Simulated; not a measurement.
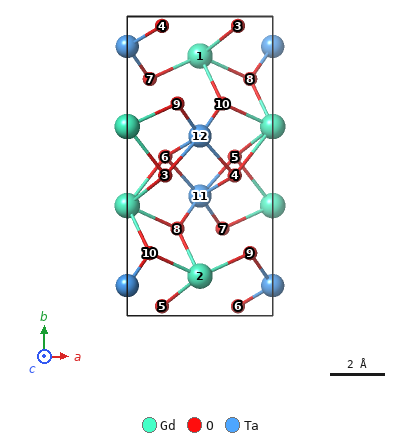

The input geometry (ball-and-stick view of the cell 2 times as large as that of the calculation, set on its symmetry axes, along the c axis; atoms are numbered from 1 in the order of the input). An atom can appear more than once, as a periodic image.

## Geometry relaxation, with input and output: GdTaO4 (part 1 of 3)

The run: geometry relaxation of GdTaO4 (12 atoms in the cell). Method and program: DFT PBE, scalar-relativistic, plane waves, PAW, spin-polarised.

The structure derives from a Materials Project entry. Figures and captions count atoms from 1; the log counts them from 0 in places.

Input file:
```yaml
crystal:
  lattice:
    - [3.53903292, -5.55593164, 0.0]
    - [3.53903292, 5.55593164, 0.0]
    - [-3.29885416, 0.0, 3.89635619]
  atoms:
    - { symbol: Gd, position: [0.63213615, 0.36786385, 0.25], spin: 7.5 }
    - { symbol: Gd, position: [0.36786385, 0.63213615, 0.75], spin: 7.5 }
    - { symbol: O, position: [0.79253732, 0.7296903, 0.79057362] }
    - { symbol: O, position: [0.2703097, 0.20746268, 0.70942638] }
    - { symbol: O, position: [0.20746268, 0.2703097, 0.20942638] }
    - { symbol: O, position: [0.7296903, 0.79253732, 0.29057362] }
    - { symbol: O, position: [0.3638945, 0.94601611, 0.16101358] }
    - { symbol: O, position: [0.05398389, 0.6361055, 0.33898642] }
    - { symbol: O, position: [0.6361055, 0.05398389, 0.83898642] }
    - { symbol: O, position: [0.94601611, 0.3638945, 0.66101358] }
    - { symbol: Ta, position: [0.10026005, 0.89973995, 0.25] }
    - { symbol: Ta, position: [0.89973995, 0.10026005, 0.75] }
basis:
  ecutwfc: 420
kpoints:
  mp_grid: { grid: [6, 6, 6] }
hamiltonian:
  xc: pbe
scf:
  occupations: { method: gaussian, width: 0.02 }
  lower_state_search: "off"
output:
  forces: true
  stress: true
  eigenvalues: true
  populations: true
  hubbard: { sites: [{ species: Gd, l: f }] }
magnetization:
  spin_polarized: true
relax:
  adjacent_minimum: "off"
  f_tol: 0.005
  max_steps: 80
  cell: { stress_tol: 0.05 }
```

Machine: 8 threads of Arm Neoverse V1, 24 GiB of memory available, shared host.

Command:
```bash
dft run input.yaml --threads 8 --pin off --max-ram 14336MiB --backend cpu --events-out ev --progress --plain --runs-dir out
```

What the program printed:
```
Gd: projections on atomic orbitals take those of the free atom [Kr 4d10] 4f7 5s2 5p6 5d1 6s2, of charge +0.00 (hamiltonian.pseudopotentials.projection_atoms); the dataset's partial waves leave at most 2.5e-4 of an orbital's norm unspanned inside its sphere
Engine: dft, aarch64-unknown-linux-gnu
Pseudopotentials: kind: paw
Pseudopotential: Gd, paw, valence charge 18, recommended cutoff 420 eV (normal), Gd.paw
Pseudopotential: O, paw, valence charge 6, recommended cutoff 420 eV (normal), O.paw
Pseudopotential: Ta, paw, valence charge 13, recommended cutoff 420 eV (normal), Ta.paw
Functional definition: PBE
  parameter kappa = 0.804
  parameter beta = 0.06672455060314922
  exchange = pbe_x(kappa = kappa, mu = beta*pi^2/3)
  correlation = pbe_c(beta = beta)
Crystal: 12 atoms, lattice volume = 153.225 Å³
Basis set: ecut = 420 eV, 2993 PW (Γ), exchange–correlation on 90×90×72 points (8 copies of the dense FFT grid, shifted against one another)
Bands: 75, of which v1, the nominal top of the filled ones, is band 55 counted from 1 (54 counted from 0)
Symmetry: 4 space group operations
Space group: C2/c (ITA 15), of the structure as read, at distance tolerance 5.4e-5 Å
Magnetic group: BNS 15.85 (UNI 92), of the structure as read, at distance tolerance 5.4e-5 Å
k-points: 68 of 216
Non-local potential: Gd, projectors of the file, l = 0: 3, l = 1: 2, l = 2: 2, l = 3: 3
Non-local potential: O, projectors of the file, l = 0: 2, l = 1: 2, l = 2: 1
Non-local potential: Ta, projectors of the file, l = 0: 3, l = 1: 2, l = 2: 2, l = 3: 1
PAW form: soft (Blöchl's): semilocal exchange-correlation on the pseudo side does not see the compensation charge
PAW one-centre angular grid: Gd, 590 points (default); XC on 64 Gauss nodes
PAW one-centre angular grid: O, 110 points (default); XC on 64 Gauss nodes
PAW one-centre angular grid: Ta, 590 points (default); XC on 64 Gauss nodes
Initial density: superposition of atomic densities (chi_scale 0.1, normalization cell, long waves kept (reshape's long-wave potential 0.01 eV rms))
Starting moments: Σ|m| = 15 μB on 2 of 12 sites
Initial wavefunctions: pseudopotential atomic-orbital guess
Functional: x = pbe(κ = 0.804, μ = 0.2195149727645171), c = pbe(β = 0.06672455060314922)
SCF iter   1: F=—  HF=-43088.146625 eV  |F-HF|=—  |Δ(HF+E_count)|=         —  Δρ=3.41e-1 (↑1.79e-1 ↓3.41e-1)  dr2=4.95e2  dr2_m=1.63e1  M=6.303 μB ∫|m|=6.303 μB  β_m=0.04  ethr=3.10e-3  ⟨swp⟩=6.0  Hψ=38825  notcnv=0  defer=22
Mixer restart at iter 1: flushing history
preconditioner: auto → Kerker (q_TF=auto, 2.582 Å⁻¹)  [metal: Δε(μ)=0.001 eV  Ē_g=11.474 eV  σ=0.020 eV  W_gap=0.02  n_scr=36 (ndim 8)  ℏωp=28.5 eV  f_vac=0.000  D(μ)=33.96/eV (n_scr^D=660)]
spin=Collinear: Kerker preconditioning applied to the charge; magnetization (m = ρ↑ − ρ↓) channel mixes plain (no charge-response kernel on spin).
SCF iter   2: F=—  HF=-43082.734010 eV  |F-HF|=—  |Δ(HF+E_count)|=    5.41e0  Δρ=1.62e-1 (↑1.56e-1 ↓1.62e-1)  dr2=9.64e0  dr2_m=3.40e1  M=14.000 μB ∫|m|=14.061 μB  β_m=0.42  ethr=3.10e-3  ⟨swp⟩=3.3  Hψ=20328  notcnv=0  defer=1349
Mixer restart at iter 2: flushing history
preconditioner: auto → Resta (q_TF=auto, 2.582 Å⁻¹)  ε∞=6.9  [insulator: Δε(μ)=0.965 eV  Ē_g=11.672 eV  σ=0.020 eV  W_gap=1.00  n_scr=36 (ndim 8)  ℏωp=28.5 eV  f_vac=0.000  D(μ)=0.00/eV (n_scr^D=0)  ε∞_Penn≈6.9]
spin=Collinear: Resta preconditioning applied to the charge; magnetization (m = ρ↑ − ρ↓) channel mixes plain (no charge-response kernel on spin).
SCF iter   3: F=—  HF=-43081.799926 eV  |F-HF|=—  |Δ(HF+E_count)|=   9.34e-1  Δρ=1.03e-1 (↑9.63e-2 ↓1.03e-1)  dr2=7.02e0  dr2_m=1.29e1  M=14.000 μB ∫|m|=14.016 μB  β_m=0.56  ethr=3.10e-3  ⟨swp⟩=2.4  Hψ=20697  notcnv=0  defer=1049
Mixer restart at iter 3: flushing history
SCF iter   4: F=—  HF=-43080.388174 eV  |F-HF|=—  |Δ(HF+E_count)|=    1.41e0  Δρ=5.62e-2 (↑5.00e-2 ↓5.62e-2)  dr2=4.64e0  dr2_m=3.20e0  M=14.000 μB ∫|m|=14.002 μB  β_m=0.76  ethr=3.10e-3  ⟨swp⟩=2.1  Hψ=18244  notcnv=0  defer=1047
Mixer restart at iter 4: flushing history
SCF iter   5: F=—  HF=-43080.783803 eV  |F-HF|=—  |Δ(HF+E_count)|=   3.96e-1  Δρ=2.63e-2 (↑2.36e-2 ↓2.63e-2)  dr2=2.69e0  dr2_m=3.70e-1  M=14.000 μB ∫|m|=14.001 μB  β_m=0.30  ethr=3.10e-3  ⟨swp⟩=2.1  Hψ=11572  notcnv=0  defer=1029
Mixer restart at iter 5: flushing history
spin-set hold released at iteration 5 (site moments contracting): the magnetisation degrees of freedom join the quasi-Newton model from the next iteration; the mixer history was flushed
SCF iter   6: F=—  HF=-43084.110649 eV  |F-HF|=—  |Δ(HF+E_count)|=    3.33e0  Δρ=2.02e-2 (↑1.75e-2 ↓2.02e-2)  dr2=1.38e0  dr2_m=2.13e-1  M=14.000 μB ∫|m|=14.002 μB  β_m=0.65  ethr=2.44e-3  ⟨swp⟩=1.9  Hψ=14112  notcnv=0  defer=1030
SCF iter   7: F=—  HF=-43087.293037 eV  |F-HF|=—  |Δ(HF+E_count)|=    3.18e0  Δρ=3.82e-3 (↑3.82e-3 ↓3.06e-3)  dr2=7.49e-2  dr2_m=1.32e-3  M=14.000 μB ∫|m|=14.013 μB  β_m=0.73  ethr=1.25e-3  ⟨swp⟩=3.0  Hψ=19661  notcnv=0  defer=1064
SCF iter   8: F=—  HF=-43087.304613 eV  |F-HF|=—  |Δ(HF+E_count)|=   1.16e-2  Δρ=2.46e-3 (↑2.46e-3 ↓2.17e-3)  dr2=2.85e-2  dr2_m=6.55e-5  M=14.000 μB ∫|m|=14.013 μB  β_m=0.77  ethr=6.81e-5  ⟨swp⟩=2.8  Hψ=19401  notcnv=0  defer=962
SCF iter   9: F=—  HF=-43087.308188 eV  |F-HF|=—  |Δ(HF+E_count)|=   3.57e-3  Δρ=1.09e-3 (↑9.47e-4 ↓1.09e-3)  dr2=8.06e-3  dr2_m=5.44e-5  M=14.000 μB ∫|m|=14.014 μB  β_m=0.78  ethr=2.59e-5  ⟨swp⟩=2.0  Hψ=15879  notcnv=0  defer=962
SCF iter  10: F=—  HF=-43087.309648 eV  |F-HF|=—  |Δ(HF+E_count)|=   1.46e-3  Δρ=3.23e-4 (↑3.23e-4 ↓3.21e-4)  dr2=8.85e-4  dr2_m=9.35e-7  M=14.000 μB ∫|m|=14.014 μB  β_m=0.89  ethr=7.33e-6  ⟨swp⟩=2.0  Hψ=15814  notcnv=0  defer=962
SCF iter  11: F=—  HF=-43087.310450 eV  |F-HF|=—  |Δ(HF+E_count)|=   8.01e-4  Δρ=2.86e-4 (↑2.86e-4 ↓2.76e-4)  dr2=4.19e-4  dr2_m=2.51e-6  M=14.000 μB ∫|m|=14.014 μB  β_m=0.77  ethr=8.05e-7  ⟨swp⟩=2.0  Hψ=16688  notcnv=0  defer=962
SCF iter  12: F=—  HF=-43087.310444 eV  |F-HF|=—  |Δ(HF+E_count)|=   5.22e-6  Δρ=5.03e-5 (↑5.03e-5 ↓4.76e-5)  dr2=1.69e-5  dr2_m=2.01e-7  M=14.000 μB ∫|m|=14.014 μB  β_m=0.82  ethr=3.81e-7  ⟨swp⟩=2.0  Hψ=16445  notcnv=0  defer=962
SCF iter  13: F=—  HF=-43087.310398 eV  |F-HF|=—  |Δ(HF+E_count)|=   4.61e-5  Δρ=2.00e-5 (↑2.00e-5 ↓1.86e-5)  dr2=2.61e-6  dr2_m=7.06e-9  M=14.000 μB ∫|m|=14.014 μB  β_m=0.91  ethr=1.53e-8  ⟨swp⟩=2.0  Hψ=16817  notcnv=0  defer=962
SCF iter  14: F=—  HF=-43087.310403 eV  |F-HF|=—  |Δ(HF+E_count)|=   4.56e-6  Δρ=1.20e-5 (↑1.20e-5 ↓1.03e-5)  dr2=7.85e-7  dr2_m=8.10e-9  M=14.000 μB ∫|m|=14.014 μB  β_m=0.82  ethr=2.37e-9  ⟨swp⟩=2.0  Hψ=16446  notcnv=0  defer=962
SCF iter  15: F=—  HF=-43087.310403 eV  |F-HF|=—  |Δ(HF+E_count)|=   1.02e-7  Δρ=5.62e-6 (↑5.62e-6 ↓5.04e-6)  dr2=2.41e-7  dr2_m=9.35e-10  M=14.000 μB ∫|m|=14.014 μB  β_m=0.76  ethr=7.14e-10  ⟨swp⟩=2.0  Hψ=16446  notcnv=0  defer=962
SCF iter  16: F=-43087.310403 eV  HF=-43087.310403 eV  |F-HF|=4.12e-9  |Δ(HF+E_count)|=   9.07e-8  Δρ=2.02e-6 (↑2.02e-6 ↓1.80e-6)  dr2=3.46e-8  dr2_m=3.71e-10  M=14.000 μB ∫|m|=14.014 μB  ethr=9.09e-11  ⟨swp⟩=13.2  Hψ=46207  notcnv=0
SCF 1 converged in 16 iterations: F = -43087.310403 eV  dr2 = 3.46e-8
  greatest PAW one-centre occupation: 1.000 electrons in one spin orbital (limit 2), on the Ta atom at site 11 (counted from 0), in its partial waves of l = 0
relax step   1: F+E_penalty+E_count = -43087.31040309 eV  Δ(F+E_penalty+E_count) = +0.000e0 eV  max|allowed force component| = 5.182e-2 eV/Å  Δτ_max = 0.0000 Å  P = +1.588 GPa  Ω = 153.225 Å³  (16 SCF iters, dr2 threshold 1.00e-7 eV, accepted)
Crystal: 12 atoms, lattice volume = 155.950 Å³
Basis set: ecut = 420 eV, 3047 PW (Γ), exchange–correlation on 90×90×72 points (8 copies of the dense FFT grid, shifted against one another)
Initial density: handed on by an earlier stage of this run
Starting moments: Σ|m| = 15 μB on 2 of 12 sites; this step starts from the density that it was given
Initial wavefunctions: those handed on with the density
iter 1 solved again at ethr=1.66e-5 eV; its pass at ethr=3.10e-3 eV (dr2=1.82e-2 eV) is discarded
SCF iter   1: F=—  HF=-43087.302880 eV  |F-HF|=—  |Δ(HF+E_count)|=         —  Δρ=4.26e-3 (↑3.86e-3 ↓4.26e-3)  dr2=1.86e-2  dr2_m=1.91e-2  M=14.000 μB ∫|m|=14.012 μB  β_m=0.30  ethr=1.66e-5  ⟨swp⟩=5.0  Hψ=47609  notcnv=0  defer=4
preconditioner: auto → Resta (q_TF=auto, 2.574 Å⁻¹)  ε∞=6.4  [insulator: Δε(μ)=3.284 eV  Ē_g=12.090 eV  σ=0.020 eV  W_gap=1.00  n_scr=40 (ndim 8)  ℏωp=28.2 eV  f_vac=0.041  D(μ)=0.00/eV (n_scr^D=0)  ε∞_Penn≈6.4]
spin=Collinear: Resta preconditioning applied to the charge; magnetization (m = ρ↑ − ρ↓) channel mixes plain (no charge-response kernel on spin).
SCF iter   2: F=—  HF=-43087.304027 eV  |F-HF|=—  |Δ(HF+E_count)|=   1.15e-3  Δρ=3.00e-3 (↑2.71e-3 ↓3.00e-3)  dr2=6.60e-3  dr2_m=9.99e-3  M=14.000 μB ∫|m|=14.013 μB  β_m=0.59  ethr=1.66e-5  ⟨swp⟩=2.9  Hψ=12681  notcnv=0  defer=3
SCF iter   3: F=—  HF=-43087.307248 eV  |F-HF|=—  |Δ(HF+E_count)|=   3.22e-3  Δρ=7.55e-4 (↑6.66e-4 ↓7.55e-4)  dr2=1.52e-3  dr2_m=3.72e-4  M=14.000 μB ∫|m|=14.014 μB  β_m=0.57  ethr=6.00e-6  ⟨swp⟩=4.4  Hψ=21682  notcnv=0  defer=3
SCF iter   4: F=—  HF=-43087.307193 eV  |F-HF|=—  |Δ(HF+E_count)|=   5.43e-5  Δρ=1.17e-4 (↑1.17e-4 ↓1.17e-4)  dr2=1.05e-4  dr2_m=3.60e-6  M=14.000 μB ∫|m|=14.015 μB  β_m=0.76  ethr=1.38e-6  ⟨swp⟩=2.0  Hψ=18362  notcnv=0  defer=2
SCF iter   5: F=—  HF=-43087.307163 eV  |F-HF|=—  |Δ(HF+E_count)|=   3.02e-5  Δρ=8.03e-5 (↑8.03e-5 ↓7.10e-5)  dr2=3.19e-5  dr2_m=4.45e-7  M=14.000 μB ∫|m|=14.015 μB  β_m=0.70  ethr=9.53e-8  ⟨swp⟩=2.0  Hψ=18403  notcnv=0  defer=2
SCF iter   6: F=—  HF=-43087.307164 eV  |F-HF|=—  |Δ(HF+E_count)|=   1.17e-6  Δρ=1.95e-5 (↑1.90e-5 ↓1.95e-5)  dr2=3.00e-6  dr2_m=5.80e-8  M=14.000 μB ∫|m|=14.015 μB  β_m=0.85  ethr=2.90e-8  ⟨swp⟩=2.0  Hψ=16806  notcnv=0  defer=2
iter 7 did not close the SCF: its close was put off until two iterations running show no level that it waits for move by more than its bar (scf_convergence_deferred on its scf_iter line)
SCF iter   7: F=-43087.307168 eV  HF=-43087.307168 eV  |F-HF|=2.46e-7  |Δ(HF+E_count)|=   3.55e-6  Δρ=6.23e-6 (↑6.23e-6 ↓5.17e-6)  dr2=1.99e-7  dr2_m=7.71e-9  M=14.000 μB ∫|m|=14.015 μB  β_m=0.92  ethr=1.09e-9  ⟨swp⟩=10.3  Hψ=53692  notcnv=0
iter 8 did not close the SCF: its close was put off until two iterations running show no level that it waits for move by more than its bar (scf_convergence_deferred on its scf_iter line)
SCF iter   8: F=-43087.307168 eV  HF=-43087.307168 eV  |F-HF|=5.53e-8  |Δ(HF+E_count)|=   3.19e-7  Δρ=5.16e-6 (↑5.16e-6 ↓5.07e-6)  dr2=1.48e-7  dr2_m=5.88e-11  M=14.000 μB ∫|m|=14.015 μB  β_m=0.87  ethr=1.81e-10  ⟨swp⟩=2.0  Hψ=30190  notcnv=0
SCF iter   9: F=-43087.307168 eV  HF=-43087.307168 eV  |F-HF|=1.23e-8  |Δ(HF+E_count)|=   2.82e-8  Δρ=2.42e-6 (↑2.31e-6 ↓2.42e-6)  dr2=3.21e-8  dr2_m=1.43e-10  M=14.000 μB ∫|m|=14.015 μB  ethr=1.34e-10  ⟨swp⟩=1.9  Hψ=27219  notcnv=0
SCF 2 converged in 9 iterations: F = -43087.307168 eV  dr2 = 3.21e-8
  greatest PAW one-centre occupation: 0.999 electrons in one spin orbital (limit 2), on the Ta atom at site 11 (counted from 0), in its partial waves of l = 0
relax step   2: F+E_penalty+E_count = -43087.30716819 eV  Δ(F+E_penalty+E_count) = +3.235e-3 eV  max|allowed force component| = 5.308e-2 eV/Å  Δτ_max = 0.0271 Å  P = -0.899 GPa  Ω = 155.950 Å³  energy of the carried Pulay correction = -1.048e-2 eV  (9 SCF iters, dr2 threshold 1.20e-6 eV, accepted)
[... from here on the SCF iterations and repeated set-up lines of each step are left out, up to the last step ...]
SCF 3 converged in 8 iterations: F = -43087.314854 eV  dr2 = 9.29e-9
relax step   3: F+E_penalty+E_count = -43087.31485398 eV  Δ(F+E_penalty+E_count) = -7.686e-3 eV  max|allowed force component| = 4.926e-2 eV/Å  Δτ_max = 0.0103 Å  P = -0.117 GPa  Ω = 155.025 Å³  energy of the carried Pulay correction = -6.943e-3 eV  (8 SCF iters, dr2 threshold 1.20e-6 eV, accepted)
SCF 4 converged in 5 iterations: F = -43087.315650 eV  dr2 = 8.15e-8
relax step   4: F+E_penalty+E_count = -43087.31564982 eV  Δ(F+E_penalty+E_count) = -7.958e-4 eV  max|allowed force component| = 3.643e-2 eV/Å  Δτ_max = 0.0022 Å  P = +0.022 GPa  Ω = 154.929 Å³  energy of the carried Pulay correction = -6.575e-3 eV  (5 SCF iters, dr2 threshold 1.52e-7 eV, accepted)
SCF 5 converged in 9 iterations: F = -43087.315827 eV  dr2 = 2.85e-9
```

Cost: the PBE cell relaxation behind this (12 atoms in its input) took 3.1 min on 8 threads of Arm Neoverse V1. The machine was shared with other jobs. The program was a development build.
